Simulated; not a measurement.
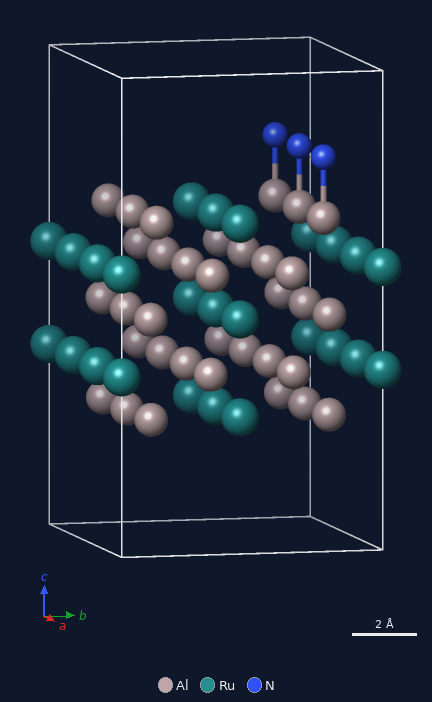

The input geometry (ball-and-stick view of the 3 × 1 repeat of the cell, with the vacuum cut short, seen slightly off an axis). An atom can appear more than once, as a periodic image.

# Geometry relaxation, with input and output: Al10Ru5N (part 1 of 3)

System: Al10Ru5N (slab, 16 atoms in the cell).
Method: DFT r2SCAN, scalar-relativistic, plane waves, PAW, no spin polarisation.

The structure derives from a Materials Project entry. The input holds or restrains some coordinates. Forces given for the steps count only the free coordinates. It belongs to a series of runs on one base structure; here: N put at a top Al site.

**Input file**
```yaml
crystal:
  lattice:
    - [3.12182051, 0.0, 0.0]
    - [0.0, 8.4449834117, 0.0]
    - [0.0, 0.0, 25.24364102]
  atoms:
    - { symbol: Al, position: [0.5, 0.8409059644, 0.3367184628] }
    - { symbol: Al, position: [0.5, 0.1590940356, 0.3367184628] }
    - { symbol: Ru, position: [0.5, 0.5, 0.3367184628] }
    - { symbol: Al, position: [0.0, 0.3409059644, 0.398552263] }
    - { symbol: Al, position: [0.0, 0.6590940356, 0.398552263] }
    - { symbol: Ru, position: [0.0, 0.0, 0.398552263] }
    - { symbol: Al, position: [0.5, 0.8427834726, 0.4621487543] }
    - { symbol: Al, position: [0.5, 0.1572165274, 0.4621487543] }
    - { symbol: Ru, position: [0.5, 0.5, 0.4592696317] }
    - { symbol: Al, position: [0.0, 0.3470736707, 0.5225550554] }
    - { symbol: Al, position: [0.0, 0.6529263293, 0.5225550554] }
    - { symbol: Ru, position: [0.0, 0.0, 0.5273489447] }
    - { symbol: Al, position: [0.5, 0.8198592686, 0.5834219762] }
    - { symbol: Al, position: [0.5, 0.1801407314, 0.5834219762] }
    - { symbol: Ru, position: [0.5, 0.5, 0.5791762171] }
    - { symbol: "N", position: [0.5, 0.8198592686, 0.6594807348] }
basis:
  ecutwfc: 500
kpoints:
  mp_grid: { grid: [9, 4, 1] }
hamiltonian:
  xc: r2scan
scf:
  occupations: { method: gaussian, width: 0.1 }
output:
  forces: true
  eigenvalues: true
relax:
  adjacent_minimum: "off"
  f_tol: 0.03
  max_steps: 70
  constraints: [{ sites: [0, 1, 2, 3, 4, 5] }]
efield:
  axis: 3
  dipole_correction: true
  ramp_width: 0.04
```

Hardware: 2 threads of Intel Xeon @ 2.50GHz (Skylake/Cascade Lake), 189 GiB of memory available, shared host.

Launch command:
```bash
dft run input.yaml --threads 2 --pin off --max-ram 5120MiB --backend cpu --events-out ev --progress --plain --runs-dir out
```

**What the program printed**
```
Engine: dft, x86_64-unknown-linux-gnu
Pseudopotentials: kind: paw
Pseudopotential: Al, paw, valence charge 3, recommended cutoff 500 eV (meta_gga), Al.paw
Pseudopotential: Ru, paw, valence charge 16, recommended cutoff 500 eV (meta_gga), Ru.paw
Pseudopotential: N, paw, valence charge 5, recommended cutoff 500 eV (meta_gga), N.paw
Functional definition: r2SCAN
  parameter k0 = 0.174
  parameter k1 = 0.065
  parameter a1 = 4.9479
  exchange = r2scan_x(k0 = k0, k1 = k1, a1 = a1)
  correlation = r2scan_c
Crystal: 16 atoms, lattice volume = 665.516 Å³
Basis set: ecut = 500 eV, 16965 PW (Γ), exchange–correlation on 96×256×768 points (64 copies of the dense FFT grid, shifted against one another)
Bands: 74, of which v1, the nominal top of the filled ones, is band 58 counted from 1 (57 counted from 0)
Symmetry: 2 space group operations
Space group: Pm (ITA 6), of the structure as read, at distance tolerance 8.7e-5 Å
k-points: 15 of 36 (time reversal used)
Non-local potential: Al, projectors of the file, l = 0: 2, l = 1: 2, l = 2: 1
Non-local potential: Ru, projectors of the file, l = 0: 3, l = 1: 2, l = 2: 2, l = 3: 1
Non-local potential: N, projectors of the file, l = 0: 2, l = 1: 2, l = 2: 1
PAW form: soft (Blöchl's): semilocal exchange-correlation on the pseudo side does not see the compensation charge
PAW frozen core: Al, regenerated for the run's functional (the file was generated under x = pbe(κ = 0.804, μ = 0.2195149727645171), c = pbe(β = 0.06672455060314922))
PAW frozen core: Ru, regenerated for the run's functional (the file was generated under x = pbe(κ = 0.804, μ = 0.2195149727645171), c = pbe(β = 0.06672455060314922))
PAW frozen core: N, regenerated for the run's functional (the file was generated under x = pbe(κ = 0.804, μ = 0.2195149727645171), c = pbe(β = 0.06672455060314922))
PAW one-centre angular grid: Al, 302 points (default); XC on 160 Gauss nodes
PAW one-centre angular grid: Ru, 590 points (default); XC on 160 Gauss nodes
PAW one-centre angular grid: N, 302 points (default); XC on 160 Gauss nodes
Initial density: superposition of atomic densities (neutral atoms: chi_scale 0, normalization atom), corrected by the library's trained network
Initial wavefunctions: pseudopotential atomic-orbital guess
Functional: x = r2scan, c = r2scan; τ floored in thin density (d = 2e-4 eV/Å³)
SCF iter   1: F=—  HF=-35240.700283 eV  |F-HF|=—  |Δ(HF+E_count)|=         —  Δρ=7.43e-3  dr2=5.91e-1  dr2_τ=1.85e-1  ethr=1.77e-3  p=-0.349 e·Å  D=-9.48e-2 V/Å  ΔV_dip=2.39 eV  dr2_dipole=2.27e-2  V_vac-E_F(+/−)=6.77/4.37 eV  ⟨swp⟩=8.6  Hψ=5514  notcnv=0  defer=16
efield: sawtooth ramp at fractional position 0.9781 (placed from the atoms, in the widest stretch of the axis that holds none; the zero of the levels goes with the place), width 0.0400; the density the first Hamiltonian is built on has a dipole p = -0.349 e·Å; the dipole correction subtracts the counter field D = -9.48e-2 V/Å, which shifts the + side's vacuum level by +2.39 eV against the − side's; the planar-averaged density in the ramp window peaks in size at 2.1e-5 e/Å³
preconditioner: auto → LDOS  [metal: Δε(μ)=0.013 eV  Ē_g=6.060 eV  σ=0.100 eV  W_gap=0.07  n_scr=74 (ndim 8)  ℏωp=12.5 eV  f_vac=0.575  D(μ)=9.24/eV (n_scr^D=44)  β→1.0]
SCF iter   2: F=—  HF=-35240.796548 eV  |F-HF|=—  |Δ(HF+E_count)|=   9.63e-2  Δρ=4.34e-3  dr2=3.19e-1  dr2_τ=2.55e-2  ethr=5.13e-4  p=-0.369 e·Å  D=-1.00e-1 V/Å  ΔV_dip=2.53 eV  dr2_dipole=4.90e-2  V_vac-E_F(+/−)=6.82/4.29 eV  ⟨swp⟩=3.0  Hψ=2180  notcnv=0  defer=130
SCF iter   3: F=—  HF=-35240.781770 eV  |F-HF|=—  |Δ(HF+E_count)|=   1.48e-2  Δρ=2.14e-3  dr2=5.81e-2  dr2_τ=4.68e-3  ethr=2.77e-4  p=-0.364 e·Å  D=-9.91e-2 V/Å  ΔV_dip=2.50 eV  dr2_dipole=1.70e-3  V_vac-E_F(+/−)=6.83/4.33 eV  ⟨swp⟩=2.0  Hψ=1558  notcnv=0  defer=130
SCF iter   4: F=—  HF=-35240.776459 eV  |F-HF|=—  |Δ(HF+E_count)|=   5.31e-3  Δρ=8.51e-4  dr2=1.11e-2  dr2_τ=9.74e-4  ethr=5.05e-5  p=-0.365 e·Å  D=-9.94e-2 V/Å  ΔV_dip=2.51 eV  dr2_dipole=1.68e-3  V_vac-E_F(+/−)=6.85/4.34 eV  ⟨swp⟩=3.0  Hψ=1877  notcnv=0  defer=130
SCF iter   5: F=—  HF=-35240.776626 eV  |F-HF|=—  |Δ(HF+E_count)|=   1.67e-4  Δρ=3.92e-4  dr2=2.43e-3  dr2_τ=4.38e-5  ethr=9.64e-6  p=-0.366 e·Å  D=-9.94e-2 V/Å  ΔV_dip=2.51 eV  dr2_dipole=5.00e-4  V_vac-E_F(+/−)=6.86/4.35 eV  ⟨swp⟩=1.8  Hψ=1178  notcnv=0  defer=130
SCF iter   6: F=—  HF=-35240.776647 eV  |F-HF|=—  |Δ(HF+E_count)|=   2.11e-5  Δρ=1.10e-4  dr2=2.04e-4  dr2_τ=7.76e-6  ethr=2.12e-6  p=-0.366 e·Å  D=-9.94e-2 V/Å  ΔV_dip=2.51 eV  dr2_dipole=4.35e-5  V_vac-E_F(+/−)=6.87/4.36 eV  ⟨swp⟩=2.0  Hψ=1465  notcnv=0  defer=130
SCF iter   7: F=—  HF=-35240.776673 eV  |F-HF|=—  |Δ(HF+E_count)|=   2.53e-5  Δρ=5.40e-5  dr2=4.47e-5  dr2_τ=2.40e-6  ethr=1.77e-7  p=-0.365 e·Å  D=-9.93e-2 V/Å  ΔV_dip=2.51 eV  dr2_dipole=4.65e-6  V_vac-E_F(+/−)=6.87/4.36 eV  ⟨swp⟩=2.9  Hψ=1939  notcnv=0  defer=130
SCF iter   8: F=-35240.776671 eV  HF=-35240.776675 eV  |F-HF|=4.36e-6  |Δ(HF+E_count)|=   2.39e-6  Δρ=2.30e-5  dr2=7.78e-6  dr2_τ=2.80e-7  ethr=1.96e-8  p=-0.365 e·Å  D=-9.92e-2 V/Å  ΔV_dip=2.51 eV  dr2_dipole=4.30e-7  V_vac-E_F(+/−)=6.87/4.37 eV  ⟨swp⟩=19.8  Hψ=6444  notcnv=0
SCF 1 converged in 8 iterations: F = -35240.776671 eV  dr2 = 7.78e-6
  greatest PAW one-centre occupation: 0.999 electrons in one spin orbital (limit 2), on the Ru atom at site 14 (counted from 0), in its partial waves of l = 1
relax step   1: F+E_penalty+E_count = -35240.77667075 eV  Δ(F+E_penalty+E_count) = +0.000e0 eV  max|allowed force component| = 2.622e0 eV/Å  Δτ_max = 0.0000 Å  (8 SCF iters, dr2 threshold 2.25e-5 eV, accepted)
Initial density: handed on by an earlier stage of this run
Initial wavefunctions: those handed on with the density
iter 1 solved again at ethr=7.89e-4 eV; its pass at ethr=3.10e-3 eV (dr2=9.07e-1 eV) is discarded
SCF iter   1: F=—  HF=-35240.389887 eV  |F-HF|=—  |Δ(HF+E_count)|=         —  Δρ=1.08e-2  dr2=9.24e-1  dr2_τ=2.71e0  ethr=7.89e-4  p=-0.365 e·Å  D=-9.92e-2 V/Å  ΔV_dip=2.51 eV  dr2_dipole=9.37e-2  V_vac-E_F(+/−)=6.88/4.38 eV  ⟨swp⟩=2.0  Hψ=4369  notcnv=0  defer=115
efield: sawtooth ramp at fractional position 0.9781 (handed on by an earlier solve), width 0.0400; the density the first Hamiltonian is built on has a dipole p = -0.365 e·Å; the dipole correction subtracts the counter field D = -9.92e-2 V/Å, which shifts the + side's vacuum level by +2.51 eV against the − side's; the planar-averaged density in the ramp window peaks in size at 8.9e-7 e/Å³
preconditioner: auto → LDOS  [metal: Δε(μ)=0.008 eV  Ē_g=6.028 eV  σ=0.100 eV  W_gap=0.04  n_scr=74 (ndim 8)  ℏωp=12.5 eV  f_vac=0.573  D(μ)=8.34/eV (n_scr^D=36)  β→1.0]
SCF iter   2: F=—  HF=-35241.185614 eV  |F-HF|=—  |Δ(HF+E_count)|=   7.96e-1  Δρ=5.06e-3  dr2=1.67e-1  dr2_τ=3.14e-2  ethr=7.89e-4  p=-0.355 e·Å  D=-9.64e-2 V/Å  ΔV_dip=2.43 eV  dr2_dipole=5.48e-4  V_vac-E_F(+/−)=6.79/4.35 eV  ⟨swp⟩=2.9  Hψ=1991  notcnv=0  defer=115
SCF iter   3: F=—  HF=-35241.175279 eV  |F-HF|=—  |Δ(HF+E_count)|=   1.03e-2  Δρ=1.45e-3  dr2=3.67e-2  dr2_τ=1.41e-3  ethr=1.45e-4  p=-0.357 e·Å  D=-9.70e-2 V/Å  ΔV_dip=2.45 eV  dr2_dipole=5.52e-3  V_vac-E_F(+/−)=6.81/4.36 eV  ⟨swp⟩=2.0  Hψ=1844  notcnv=0  defer=120
SCF iter   4: F=—  HF=-35241.174087 eV  |F-HF|=—  |Δ(HF+E_count)|=   1.19e-3  Δρ=7.59e-4  dr2=1.01e-2  dr2_τ=7.23e-4  ethr=3.19e-5  p=-0.358 e·Å  D=-9.74e-2 V/Å  ΔV_dip=2.46 eV  dr2_dipole=2.21e-5  V_vac-E_F(+/−)=6.81/4.35 eV  ⟨swp⟩=3.5  Hψ=2105  notcnv=0  defer=129
SCF iter   5: F=—  HF=-35241.173186 eV  |F-HF|=—  |Δ(HF+E_count)|=   9.01e-4  Δρ=3.22e-4  dr2=1.63e-3  dr2_τ=2.52e-5  ethr=8.76e-6  p=-0.358 e·Å  D=-9.74e-2 V/Å  ΔV_dip=2.46 eV  dr2_dipole=1.90e-5  V_vac-E_F(+/−)=6.81/4.35 eV  ⟨swp⟩=2.0  Hψ=1371  notcnv=0  defer=129
SCF iter   6: F=—  HF=-35241.173131 eV  |F-HF|=—  |Δ(HF+E_count)|=   5.53e-5  Δρ=1.36e-4  dr2=2.62e-4  dr2_τ=1.58e-5  ethr=1.42e-6  p=-0.358 e·Å  D=-9.74e-2 V/Å  ΔV_dip=2.46 eV  dr2_dipole=3.89e-7  V_vac-E_F(+/−)=6.80/4.35 eV  ⟨swp⟩=2.0  Hψ=1541  notcnv=0  defer=129
SCF iter   7: F=-35241.173120 eV  HF=-35241.173126 eV  |F-HF|=6.17e-6  |Δ(HF+E_count)|=   5.11e-6  Δρ=4.39e-5  dr2=2.13e-5  dr2_τ=1.92e-6  ethr=8.70e-8  p=-0.358 e·Å  D=-9.75e-2 V/Å  ΔV_dip=2.46 eV  dr2_dipole=8.42e-7  V_vac-E_F(+/−)=6.80/4.34 eV  ⟨swp⟩=18.7  Hψ=7056  notcnv=0
SCF 2 converged in 7 iterations: F = -35241.173120 eV  dr2 = 2.13e-5
relax step   2: F+E_penalty+E_count = -35241.17311952 eV  Δ(F+E_penalty+E_count) = -3.964e-1 eV  max|allowed force component| = 1.806e0 eV/Å  Δτ_max = 0.1945 Å  (7 SCF iters, dr2 threshold 1.00e-4 eV, accepted)
[... from here on the SCF iterations and repeated set-up lines of each step are left out, up to the last step ...]
SCF 3 converged in 7 iterations: F = -35241.486791 eV  dr2 = 3.79e-5
relax step   3: F+E_penalty+E_count = -35241.48679064 eV  Δ(F+E_penalty+E_count) = -3.137e-1 eV  max|allowed force component| = 1.367e0 eV/Å  Δτ_max = 0.1943 Å  (7 SCF iters, dr2 threshold 1.00e-4 eV, accepted)
SCF 4 converged in 6 iterations: F = -35241.855961 eV  dr2 = 6.63e-5
relax step   4: F+E_penalty+E_count = -35241.85596077 eV  Δ(F+E_penalty+E_count) = -3.692e-1 eV  max|allowed force component| = 1.793e0 eV/Å  Δτ_max = 0.1960 Å  (6 SCF iters, dr2 threshold 1.00e-4 eV, accepted)
SCF 5 converged in 6 iterations: F = -35242.390392 eV  dr2 = 9.38e-5
relax step   5: F+E_penalty+E_count = -35242.39039168 eV  Δ(F+E_penalty+E_count) = -5.344e-1 eV  max|allowed force component| = 1.989e0 eV/Å  Δτ_max = 0.1975 Å  (6 SCF iters, dr2 threshold 1.00e-4 eV, accepted)
SCF 6 converged in 7 iterations: F = -35243.163116 eV  dr2 = 9.09e-5
relax step   6: F+E_penalty+E_count = -35243.16311638 eV  Δ(F+E_penalty+E_count) = -7.727e-1 eV  max|allowed force component| = 2.528e0 eV/Å  Δτ_max = 0.1951 Å  (7 SCF iters, dr2 threshold 1.00e-4 eV, accepted)
SCF 7 converged in 7 iterations: F = -35244.081984 eV  dr2 = 9.00e-5
relax step   7: F+E_penalty+E_count = -35244.08198383 eV  Δ(F+E_penalty+E_count) = -9.189e-1 eV  max|allowed force component| = 2.017e0 eV/Å  Δτ_max = 0.1924 Å  (7 SCF iters, dr2 threshold 1.00e-4 eV, accepted)
SCF 8 converged in 8 iterations: F = -35244.097085 eV  dr2 = 2.53e-5
relax step   8: F+E_penalty+E_count = -35244.09708544 eV  Δ(F+E_penalty+E_count) = -1.510e-2 eV  max|allowed force component| = 3.594e0 eV/Å  Δτ_max = 0.1949 Å  (8 SCF iters, dr2 threshold 1.00e-4 eV, accepted)
SCF 9 converged in 8 iterations: F = -35244.431493 eV  dr2 = 2.51e-5
relax step   9: F+E_penalty+E_count = -35244.43149319 eV  Δ(F+E_penalty+E_count) = -3.344e-1 eV  max|allowed force component| = 4.303e-1 eV/Å  Δτ_max = 0.1999 Å  (8 SCF iters, dr2 threshold 1.00e-4 eV, accepted)
SCF 10 converged in 8 iterations: F = -35244.442882 eV  dr2 = 1.82e-6
relax step  10: F+E_penalty+E_count = -35244.44288230 eV  Δ(F+E_penalty+E_count) = -1.139e-2 eV  max|allowed force component| = 2.642e-1 eV/Å  Δτ_max = 0.0646 Å  (8 SCF iters, dr2 threshold 1.16e-5 eV, accepted)
SCF 11 converged in 8 iterations: F = -35244.449126 eV  dr2 = 2.09e-6
relax step  11: F+E_penalty+E_count = -35244.44912627 eV  Δ(F+E_penalty+E_count) = -6.244e-3 eV  max|allowed force component| = 2.415e-1 eV/Å  Δτ_max = 0.0514 Å  (8 SCF iters, dr2 threshold 4.36e-6 eV, accepted)
SCF 12 converged in 6 iterations: F = -35244.453356 eV  dr2 = 1.02e-5
relax step  12: F+E_penalty+E_count = -35244.45335557 eV  Δ(F+E_penalty+E_count) = -4.229e-3 eV  max|allowed force component| = 2.604e-2 eV/Å  Δτ_max = 0.0158 Å  (6 SCF iters, dr2 threshold 2.20e-5 eV, accepted)
iter 1 solved again at ethr=8.86e-9 eV; its pass at ethr=3.10e-3 eV (dr2=1.02e-5 eV) is discarded
```

Cost: the r2SCAN relaxation behind this (16 atoms in its input) took 33 min of wall time on 2 threads of Intel Xeon at 2.5 GHz (Skylake/Cascade Lake). The machine was shared with other jobs. The program was a development build.
